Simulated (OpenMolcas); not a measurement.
Cu²⁺: multiconfigurational calculation

Cu²⁺, among 4 point charges of −2 e at 1.72 Å, tetrahedron (Td), whose field is part of the energies. Computed at this level: state-averaged SS-CASPT2, IPEA shift 0.25, imaginary shift 0.1 hartree, closed shells 3s 3p correlated, active space 9 electrons in the shell 3d, basis ANO-RCC-VTZP, DKH2 scalar Hamiltonian, spin-orbit coupling by RASSI with atomic mean-field integrals (OpenMolcas).

**The program's output (extracts)**
```
--- CASPT2 ---
Orbital specifications:
      -----------------------

      Symmetry species                           1
                                                 a
      Frozen orbitals                            5
      Inactive orbitals                          4
      Active orbitals                            5
      Secondary orbitals                        45
      Deleted orbitals                           0
      Number of basis functions                 59
Type of calculation                        SS-CASPT2
      Fock operator                              state-specific
      IPEA shift                                 0.25
      Real shift                                 0.00
      Imaginary shift                            0.10
      The input orbitals will be transformed to quasi-canonical
Reference energy:       -1657.1930099243
      E2 (Non-variational):      -0.7330160678
      Shift correction:          -0.0002028986
      E2 (Variational):          -0.7332189664
      Total energy:           -1657.9262288907
      Residual norm:              0.0000003357
      Reference weight:           0.92559
      Contributions to the CASPT2 correlation energy
      Active & Virtual Only:         -0.3617397163
      One Inactive Excited:          -0.2857397175
      Two Inactive Excited:          -0.0855366339
Reference energy:       -1657.1930099243
      E2 (Non-variational):      -0.7328138331
      Shift correction:          -0.0001931631
      E2 (Variational):          -0.7330069961
      Total energy:           -1657.9260169204
      Residual norm:              0.0000002955
      Reference weight:           0.92579
      Contributions to the CASPT2 correlation energy
      Active & Virtual Only:         -0.3616642517
      One Inactive Excited:          -0.2856238564
      Two Inactive Excited:          -0.0855257249
::    CASPT2 Root  1     Total energy:  -1657.92622889
::    CASPT2 Root  2     Total energy:  -1657.92601692
::    CASPT2 Root  3     Total energy:  -1657.92621770
::    CASPT2 Root  4     Total energy:  -1657.91726073
::    CASPT2 Root  5     Total energy:  -1657.91725563
```

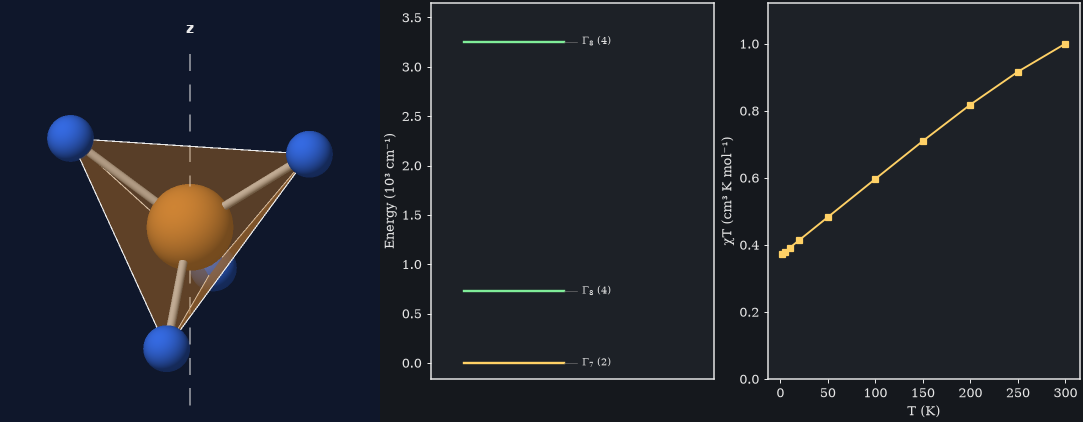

*Cu²⁺ (3d⁹) among 4 point charges of −2 e at 1.72 Å, arranged as: tetrahedron (Td), with its levels and susceptibility. Labels give the representation in O, Td, D4 or D3 as the site allows (double group for half-integer spin) where it could be assigned and, in brackets, the degeneracy; spin-free states, where drawn, share the zero of the spin-orbit levels. Powder susceptibility by Van Vleck's formula.*

The ground level is Γ₇, a Kramers doublet, 100 % from states of spin multiplicity 2. Its principal g values are 1.98, 1.98 and 1.98, isotropic. The next level lies at 727 cm⁻¹ (Γ₈). χT is 0.373 cm³ K mol⁻¹ at 2 K and 1.00 at 300 K, an effective moment of 2.83 μB.

**The input**
```
&GATEWAY
Coord
1

Cu 0.0 0.0 0.0
Basis=ANO-RCC-VTZP
Group=NoSym
NoMove
AngMom=0.0 0.0 0.0
AMFI
XField
4 Angstrom 0
0.993042 0.993042 0.993042 -2.000000
0.993042 -0.993042 -0.993042 -2.000000
-0.993042 0.993042 -0.993042 -2.000000
-0.993042 -0.993042 0.993042 -2.000000
&SEWARD
&RASSCF
FileOrb=start.orb
Symmetry=1
Spin=2
nActEl=9 0 0
Inactive=9
Ras2=5
CIRoot=5 5 1
SDav=5
CIMx=300
Iter=120 100
PrWF=0.3
OrbListing=Nothing
MaxOrb=0
>>> COPY $Project.JobIph JOB001
&RASSI
NrOfJobIphs=1 5
1 2 3 4 5
IphNames
JOB001
EJob
SpinOrbit
DIPRint=1.0
SOCoupling=1000.0
Subsets=2
Property=9
'ANGMOM' 1 'ANGMOM' 2 'ANGMOM' 3 'MLTPL  1' 1 'MLTPL  1' 2 'MLTPL  1' 3
'AMFI' 1 'AMFI' 2 'AMFI' 3
SOProperty=3
'ANGMOM' 1 'ANGMOM' 2 'ANGMOM' 3
>>> COPY JOB001 $Project.JobIph
&CASPT2
Multistate=5 1 2 3 4 5
NoMult
Frozen=5
IPEA=0.25
Imaginary=0.1
MaxIter=60
WThr=0.0 0.3 0.05
PrWF=0.5
NoMix
```

The file start.orb holds starting orbitals from an earlier step. A driver script formed the levels outside the program, from RASSI's spin-orbit matrix and the CASPT2 energies (for multi-state variants, the effective Hamiltonian), averaged over the components of each term or state. The log and the time are those of the CASPT2 step.

Launched with:
```bash
OMP_NUM_THREADS=1 MOLCAS_MEM=1689 MOLCAS_PROJECT=a pymolcas a.inp > a.log  # once for each step of the input, in one work folder
```

**Results in brief**

- outcome: converged
- energy of the lowest spin-free term: −1657.92615 hartree
- energy of the lowest spin-orbit level: −1657.92985 hartree
- CASPT2 correlation energy: −0.7331 hartree
- largest spread among components of a term: 46.5 cm⁻¹
- lowest reference weight: 0.926
- hardware: 1 thread of Arm Neoverse V1, 24 GiB of memory available, shared host
- wall time: 1.5 s

**Remarks**

Caveats: point charges lack covalency, field too small at true ligand charges.
